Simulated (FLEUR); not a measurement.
# Magnetic state of CrI2 monolayer from several starts, part 2 of 3

Aim: find out whether CrI2 monolayer carries moments, and which collinear order costs least.

FLEUR MaX-R8.1; LDA (VWN) with U = 3.5 eV on Cr d; all-electron FLAPW film, Dirac cores, scalar-relativistic bands.

So far. Step 2 (Run 1 (ferro +)): After 24 cycles the largest moment stands at 3.97 μB.

## (3) Order 2, typed as antiferro q=(0,1/2,0) +-

An opposed order shows whether neighbours prefer unlike signs.

The cell is doubled to 6 atoms to hold this order. The mesh is halved along the doubled vector, so that both cells sample the same points. The k list default-1 (kpts.xml, not shown) is a Γ-centred 6×3×1 mesh.

inp.xml reads:

```
<?xml version="1.0" encoding="UTF-8" standalone="no"?>
<fleurInput fleurInputVersion="0.39">
   <comment>
      CrI2
   </comment>
   <calculationSetup>
      <cutoffs Kmax="3.6" Gmax="10.8" GmaxXC="10.8" numbands="0"/>
      <scfLoop itmax="130" minDistance="0.0001" maxIterBroyd="25" imix="Anderson" alpha="0.03" precondParam="0.0" spinf="2.0" sdNocoIR="T"/>
      <coreElectrons ctail="T" frcor="F" kcrel="0" coretail_lmax="0"/>
      <xcFunctional name="vwn" relativisticCorrections="F"/>
      <magnetism jspins="2"/>
      <soc l_soc="F" theta="0.0" phi="0.0" spav="F"/>
      <expertModes spex="0" secvar="F"/>
      <geometryOptimization l_f="F" forcealpha="1.0" forcemix="BFGS" epsdisp="0.00001" epsforce="0.00001"/>
      <ldaU l_linMix="F" mixParam="0.05" spinf="1.0"/>
   </calculationSetup>
   <cell>
      <bzIntegration valenceElectrons="96.0" mode="hist" fermiSmearingEnergy="0.00183747">
         <kPointListSelection listName="default-1"/>
         <xi:include xmlns:xi="http://www.w3.org/2001/XInclude" href="kpts.xml"> </xi:include>
      </bzIntegration>
      <xi:include xmlns:xi="http://www.w3.org/2001/XInclude" href="sym.xml"> </xi:include>
      <filmLattice scale="1.0" dVac="12.12" dTilda="14.62">
         <bravaisMatrixFilm>
            <row-1>    7.7501296644005233     0.0000000000000000</row-1>
            <row-2>   -7.7501296644005233    13.4236166137646098</row-2>
         </bravaisMatrixFilm>
         <vacuumEnergyParameters vacuum="1" spinUp="-.25" spinDown="-.25"/>
         <vacuumEnergyParameters vacuum="2" spinUp="-.25" spinDown="-.25"/>
      </filmLattice>
   </cell>
   <atomSpecies>
      <species name="Chromium (3.000" element="Cr" atomicNumber="24">
         <mtSphere radius="2.58" gridPoints="853" logIncrement="0.014"/>
         <atomicCutoffs lmax="10" lnonsphr="8"/>
         <electronConfig flipSpins="F">
            <coreConfig>(1s1/2) (2s1/2) (2p1/2) (2p3/2)</coreConfig>
            <valenceConfig>(3s1/2) (3p1/2) (3p3/2) (4s1/2) (3d3/2) (3d5/2)</valenceConfig>
            <stateOccupation state="(4s1/2)" spinUp="0.5" spinDown="0.5"/>
            <stateOccupation state="(3d3/2)" spinUp="1.0" spinDown="1.0"/>
            <stateOccupation state="(3d5/2)" spinUp="3.0" spinDown="0.0"/>
         </electronConfig>
         <energyParameters s="4" p="4" d="3" f="4"/>
         <ldaU l="2" U="3.5" J="0.0" l_amf="F"/>
         <lo type="SCLO" l="0" n="3" eDeriv="0"/>
         <lo type="SCLO" l="1" n="3" eDeriv="0"/>
      </species>
      <species name="Chromium (-3.000" element="Cr" atomicNumber="24">
         <mtSphere radius="2.58" gridPoints="853" logIncrement="0.014"/>
         <atomicCutoffs lmax="10" lnonsphr="8"/>
         <electronConfig flipSpins="F">
            <coreConfig>(1s1/2) (2s1/2) (2p1/2) (2p3/2)</coreConfig>
            <valenceConfig>(3s1/2) (3p1/2) (3p3/2) (4s1/2) (3d3/2) (3d5/2)</valenceConfig>
            <stateOccupation state="(4s1/2)" spinUp="0.5" spinDown="0.5"/>
            <stateOccupation state="(3d3/2)" spinUp="1.0" spinDown="1.0"/>
            <stateOccupation state="(3d5/2)" spinUp="0.0" spinDown="3.0"/>
         </electronConfig>
         <energyParameters s="4" p="4" d="3" f="4"/>
         <ldaU l="2" U="3.5" J="0.0" l_amf="F"/>
         <lo type="SCLO" l="0" n="3" eDeriv="0"/>
         <lo type="SCLO" l="1" n="3" eDeriv="0"/>
      </species>
      <species name="Iodine (I)" element="I" atomicNumber="53">
         <mtSphere radius="2.58" gridPoints="853" logIncrement="0.015"/>
         <atomicCutoffs lmax="10" lnonsphr="8"/>
         <electronConfig flipSpins="F">
            <coreConfig>(1s1/2) (2s1/2) (2p1/2) (2p3/2) (3s1/2) (3p1/2) (3p3/2) (4s1/2) (3d3/2) (3d5/2) (4p1/2) (4p3/2)</coreConfig>
            <valenceConfig>(5s1/2) (4d3/2) (4d5/2) (5p1/2) (5p3/2)</valenceConfig>
            <stateOccupation state="(5p1/2)" spinUp="0.833333" spinDown="0.833333"/>
            <stateOccupation state="(5p3/2)" spinUp="1.666667" spinDown="1.666667"/>
         </electronConfig>
         <energyParameters s="5" p="5" d="5" f="4"/>
         <lo type="SCLO" l="2" n="4" eDeriv="0"/>
      </species>
   </atomSpecies>
   <atomGroups>
      <atomGroup species="Chromium (3.000">
         <filmPos label="                   1">-1.000/3.000 1.000/6.000 .0100407462</filmPos>
         <force calculate="T" relaxXYZ="TTT"/>
      </atomGroup>
      <atomGroup species="Chromium (-3.000">
         <filmPos label="                   2">-1.000/3.000 -1.000/3.000 .0100407462</filmPos>
         <force calculate="T" relaxXYZ="TTT"/>
      </atomGroup>
      <atomGroup species="Iodine (I)">
         <filmPos label="                   3">.0000000000 .0000000000 -3.0791966784</filmPos>
         <force calculate="T" relaxXYZ="TTT"/>
      </atomGroup>
      <atomGroup species="Iodine (I)">
         <filmPos label="                   4">.0000000000 1.000/2.000 -3.0791966784</filmPos>
         <force calculate="T" relaxXYZ="TTT"/>
      </atomGroup>
      <atomGroup species="Iodine (I)">
         <filmPos label="                   5">1.000/3.000 1.000/3.000 3.0791966784</filmPos>
         <force calculate="T" relaxXYZ="TTT"/>
      </atomGroup>
      <atomGroup species="Iodine (I)">
         <filmPos label="                   6">1.000/3.000 -1.000/6.000 3.0791966784</filmPos>
         <force calculate="T" relaxXYZ="TTT"/>
      </atomGroup>
   </atomGroups>
   <output dos="F" band="F" slice="F">
      <bandDOS minEnergy="-.5*Htr" maxEnergy="0.5*Htr" sigma="0.015" storeEVData="T"/>
      <plotting iplot="0" polar="F">
         <plot TwoD="T" vec1="  1.0  0.0  0.0" vec2="  0.0  1.0  0.0" vec3="  0.0  0.0  1.0" zero="  0.0  0.0 -0.5" file="plot"/>
      </plotting>
      <moessbauerParams electricFieldGradient="F" isomerShift="F" coreHyperfine="F" valenceHyperfine="F"/>
   </output>
</fleurInput>
```

crystal.txt reads:

```
CrI2
&input film=T cartesian=F /
4.10119200000  0.00000000000  0.00000000000
-4.10119200000  7.10347200000  0.00000000000
0.00000000000  0.00000000000  1.00000000000
1.8897261246
1.0 1.0 1.0

6
24 0.66666650000  0.16666650000  0.01004074622 : 3.000
24 0.66666650000  0.66666650000  0.01004074622 : -3.000
53 0.00000000000  0.00000000000  -3.07919667837
53 0.00000000000  0.50000000000  -3.07919667837
53 0.33333350000  0.33333350000  3.07919667837
53 0.33333350000  0.83333350000  3.07919667837

&kpt div1=6 div2=3 div3=1 gamma=T /
```

Run with:

```
$ OMP_NUM_THREADS=1 inpgen -f crystal.txt > inpgen.log  # inp.xml is then edited as shown
$ OMP_NUM_THREADS=1 mpirun -n 4 fleur_MPI > fleur.log
```

Log:

```text
[banner, memory and clock lines left out]
Welcome to FLEUR        (www.flapw.de)
      MaX-Release 8.1          (www.max-centre.eu)

 ========== k-point set info ==========
 Selected k-point list: default-1
 k-point list type: mesh
 0 x 0 x 0
 Number of k points: 12

 ------------Calculation Setup---------------------------
 Number of PE/node        :            4
 Number of OMP-threads    :            1
 k-points in parallel     :            4
 pe's per k-point         :            1
 No of k-point loops      :            3
 Eigenvalue solver        :       lapack
 Number of basis functions:         1271
 Approximate size of matrices (H+S) per k-point:         0.048 GB
 no density matrix found ... skipping LDA+U
 Reset of history
 Iteration:     1   Distance:       9.78150931 me/bohr^3
 Iteration:     2   Distance:       8.75683756 me/bohr^3
 Iteration:     3   Distance:       8.96464960 me/bohr^3
 Iteration:     4   Distance:       9.01241515 me/bohr^3
 Iteration:     5   Distance:       5.69641778 me/bohr^3
 Iteration:     6   Distance:       6.25016122 me/bohr^3
 Iteration:     7   Distance:       5.81658184 me/bohr^3
 Iteration:     8   Distance:       2.40545600 me/bohr^3
 Iteration:     9   Distance:       1.95139330 me/bohr^3
 Iteration:    10   Distance:       1.88430595 me/bohr^3
[... 46 iterations left out ...]
 Iteration:    57   Distance:       0.00216729 me/bohr^3
 Iteration:    58   Distance:       0.00038547 me/bohr^3
 Iteration:    59   Distance:       0.00073792 me/bohr^3
 Iteration:    60   Distance:       0.00080091 me/bohr^3
 Iteration:    61   Distance:       0.00086696 me/bohr^3
 Iteration:    62   Distance:       0.00057815 me/bohr^3
 Iteration:    63   Distance:       0.00030310 me/bohr^3
 Iteration:    64   Distance:       0.00033946 me/bohr^3
 Iteration:    65   Distance:       0.00015242 me/bohr^3
 Iteration:    66   Distance:       0.00002352 me/bohr^3

 ********************************************************************
 Run finished successfully
 Stop message:
   all done
 ********************************************************************

--- out.xml (last complete iteration) ---
<iteration numberForCurrentRun="   66" overallNumber="   66">
         [... left out ...]
         <bandgap value="0.6275080753" units="eV"/>
         <sumValenceSingleParticleEnergies value="-120.2589039014" units="Htr"/>
         <FermiEnergy value="-0.1855600034" units="Htr"/>
         <valenceDensity>
            <mtCharges spin="1">
               <mtCharge atomType="1" total="8.3048418" s="1.1498681" p="3.1477855" d="3.9916631" f="0.0128649"/>
               <mtCharge atomType="2" total="4.4749556" s="1.1192824" p="3.1213865" d="0.2191931" f="0.0123254"/>
               <mtCharge atomType="3" total="7.4749632" s="0.8225191" p="1.6373387" d="5.0097834" f="0.0043022"/>
               <mtCharge atomType="4" total="7.4337626" s="0.8200159" p="1.6066360" d="5.0042158" f="0.0023365"/>
               <mtCharge atomType="5" total="7.4759462" s="0.8224267" p="1.6380212" d="5.0100544" f="0.0043955"/>
               <mtCharge atomType="6" total="7.4348910" s="0.8199112" p="1.6076876" d="5.0043413" f="0.0023777"/>
            </mtCharges>
            <mtCharges spin="2">
               <mtCharge atomType="1" total="4.4749556" s="1.1192824" p="3.1213865" d="0.2191931" f="0.0123254"/>
               <mtCharge atomType="2" total="8.3048418" s="1.1498681" p="3.1477855" d="3.9916631" f="0.0128649"/>
               <mtCharge atomType="3" total="7.4337626" s="0.8200159" p="1.6066360" d="5.0042158" f="0.0023365"/>
               <mtCharge atomType="4" total="7.4749632" s="0.8225191" p="1.6373387" d="5.0097834" f="0.0043022"/>
               <mtCharge atomType="5" total="7.4348910" s="0.8199112" p="1.6076876" d="5.0043413" f="0.0023777"/>
               <mtCharge atomType="6" total="7.4759462" s="0.8224267" p="1.6380212" d="5.0100544" f="0.0043955"/>
            </mtCharges>
            <spinDependentCharge spin="1" total="48.0000004" interstitial="5.1527946" mtSpheres="42.5993605" vacuum1="0.1239909" vacuum2="0.1238543"/>
            <spinDependentCharge spin="2" total="48.0000004" interstitial="5.1527947" mtSpheres="42.5993605" vacuum1="0.1239909" vacuum2="0.1238543"/>
            <totalCharge value="96.0000008978"/>
         </valenceDensity>
         [... left out ...]
         <magneticMomentsInMTSpheres units="muBohr">
            <globalMagMoment atomType="1" vec="0.00000   0.00000   3.82989"/>
            <localMagMoment atomType="1" vec="0.00000   0.00000   3.82989"/>
            <globalMagMoment atomType="2" vec="0.00000   0.00000  -3.82989"/>
            <localMagMoment atomType="2" vec="0.00000   0.00000  -3.82989"/>
            <globalMagMoment atomType="3" vec="0.00000   0.00000   0.04120"/>
            <localMagMoment atomType="3" vec="0.00000   0.00000   0.04120"/>
            <globalMagMoment atomType="4" vec="0.00000   0.00000  -0.04120"/>
            <localMagMoment atomType="4" vec="0.00000   0.00000  -0.04120"/>
            <globalMagMoment atomType="5" vec="0.00000   0.00000   0.04106"/>
            <localMagMoment atomType="5" vec="0.00000   0.00000   0.04106"/>
            <globalMagMoment atomType="6" vec="0.00000   0.00000  -0.04106"/>
            <localMagMoment atomType="6" vec="0.00000   0.00000  -0.04106"/>
         </magneticMomentsInMTSpheres>
         [... left out ...]
         <totalEnergy value="   -30550.9527026171" units="Htr">
            <sumOfEigenvalues value="   -18653.3343852546">
               <coreElectrons value="-18533.0754813532"/>
               <valenceElectrons value="-120.2589039014"/>
            </sumOfEigenvalues>
            <densityCoulombPotentialIntegral value="-49867.9383510041"/>
            <densityEffectivePotentialIntegral value="-50924.8228361514"/>
            <chargeDenXCDenIntegral value="-797.0608665236"/>
            <FockExchangeEnergyValence value="0.0000000000"/>
            <FockExchangeEnergyCore value="0.0000000000"/>
         [... left out ...]
            <dftUCorrection value="-0.4539655435"/>
            <tkbTimesEntropy value="0.0000176830"/>
            <freeEnergy value="-30550.9527203001"/>
            <extrapolationTo0K value="-30550.9527114586"/>
         </totalEnergy>
         <ldaUDensityMatrix>
            <densityMatrixFor spin="1" atomType="1" uIndex="1" l="2" U="3.50000000" J="0.00000000">
               (+0.82364,+0.00000) (-0.00003,+0.15318) (+0.00047,-0.00002) (-0.00004,+0.13804) (-0.10854,+0.00000)
               (-0.00003,-0.15318) (+0.71232,+0.00000) (+0.00003,-0.00502) (-0.22554,+0.00000) (-0.00004,-0.13903)
               (+0.00047,+0.00002) (+0.00003,+0.00502) (+0.91869,+0.00000) (+0.00003,+0.00498) (+0.00035,+0.00002)
               (-0.00004,-0.13804) (-0.22554,+0.00000) (+0.00003,-0.00498) (+0.71393,+0.00000) (-0.00003,-0.15331)
               (-0.10854,+0.00000) (-0.00004,+0.13903) (+0.00035,-0.00002) (-0.00003,+0.15331) (+0.82308,+0.00000)
            </densityMatrixFor>
            <densityMatrixFor spin="1" atomType="2" uIndex="2" l="2" U="3.50000000" J="0.00000000">
               (+0.03877,+0.00000) (+0.00000,-0.00514) (+0.00042,+0.00000) (+0.00000,-0.03489) (+0.00307,+0.00000)
               (+0.00000,+0.00514) (+0.06364,+0.00000) (-0.00001,-0.00067) (+0.00637,+0.00000) (+0.00000,+0.03486)
               (+0.00042,+0.00000) (-0.00001,+0.00067) (+0.01417,+0.00000) (-0.00001,+0.00065) (+0.00033,+0.00000)
               (+0.00000,+0.03489) (+0.00637,+0.00000) (-0.00001,-0.00065) (+0.06380,+0.00000) (+0.00000,+0.00506)
               (+0.00307,+0.00000) (+0.00000,-0.03486) (+0.00033,+0.00000) (+0.00000,-0.00506) (+0.03881,+0.00000)
            </densityMatrixFor>
            <densityMatrixFor spin="2" atomType="1" uIndex="1" l="2" U="3.50000000" J="0.00000000">
               (+0.03877,+0.00000) (+0.00000,-0.00514) (+0.00042,+0.00000) (+0.00000,-0.03489) (+0.00307,+0.00000)
               (+0.00000,+0.00514) (+0.06364,+0.00000) (-0.00001,-0.00067) (+0.00637,+0.00000) (+0.00000,+0.03486)
               (+0.00042,+0.00000) (-0.00001,+0.00067) (+0.01417,+0.00000) (-0.00001,+0.00065) (+0.00033,+0.00000)
               (+0.00000,+0.03489) (+0.00637,+0.00000) (-0.00001,-0.00065) (+0.06380,+0.00000) (+0.00000,+0.00506)
               (+0.00307,+0.00000) (+0.00000,-0.03486) (+0.00033,+0.00000) (+0.00000,-0.00506) (+0.03881,+0.00000)
            </densityMatrixFor>
            <densityMatrixFor spin="2" atomType="2" uIndex="2" l="2" U="3.50000000" J="0.00000000">
               (+0.82364,+0.00000) (-0.00003,+0.15318) (+0.00047,-0.00002) (-0.00004,+0.13804) (-0.10854,+0.00000)
               (-0.00003,-0.15318) (+0.71232,+0.00000) (+0.00003,-0.00502) (-0.22554,+0.00000) (-0.00004,-0.13903)
               (+0.00047,+0.00002) (+0.00003,+0.00502) (+0.91869,+0.00000) (+0.00003,+0.00498) (+0.00035,+0.00002)
[... rest left out ...]
```

Wall time 22 min (4 MPI ranks of Arm Neoverse V1, shared host); peak memory 3.6 GiB.

Spin moment in the muffin-tin sphere by atom:

```
atom  spin moment in the muffin-tin sphere (μB)
 Cr1                                       3.83
 Cr2                                      -3.83
  I3                                       0.04
  I4                                      -0.04
  I5                                       0.04
  I6                                      -0.04
```

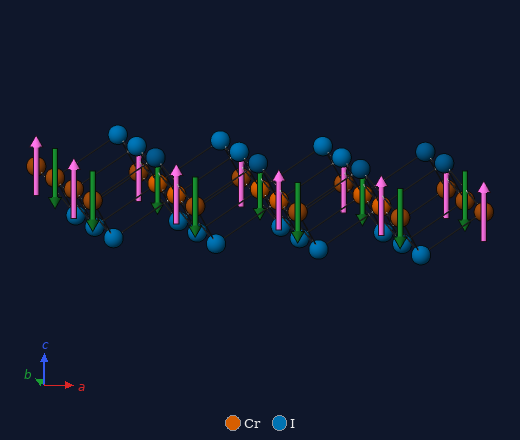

Spin moment in the muffin-tin sphere as arrows, the longest 3.83 μB. Up and down stand for the sign. Arrows give size and sign along the axis of quantisation, drawn up and down the page. The two directions have two colours. 3×1×1 cells are drawn. Some periodic images of atoms are drawn too.

Numbers from this step:

| Quantity | Value |
| --- | --- |
| free energy | -831333.7747 eV |
| program's band gap on this mesh (in a metal only a level spacing) | 0.6275 eV |
| magnetization | 0 μB |
| final state | antiferromagnetic |

It lies 123 meV a seeded atom under the first start, and its largest moment is 3.83 μB against 3.97 μB.

(Continued in part 3 of 3.)

[Logs and program files are shortened in this print: banners, set-up blocks, solver, clock and traceback lines can be left out without a mark of their own.]

[Logs are printed without paths, hosts, clocks, repeated set-up lines and the standing remarks that a program may print on its own settings, such as how far it seeks lower states.]

[Hosts, paths, dates, database ids (printed as entryN), source tags and the programs' standing remarks are cut or masked in the printed files.]

[Where a cell is said to come from a database of computed structures, the database is the Materials Project.]
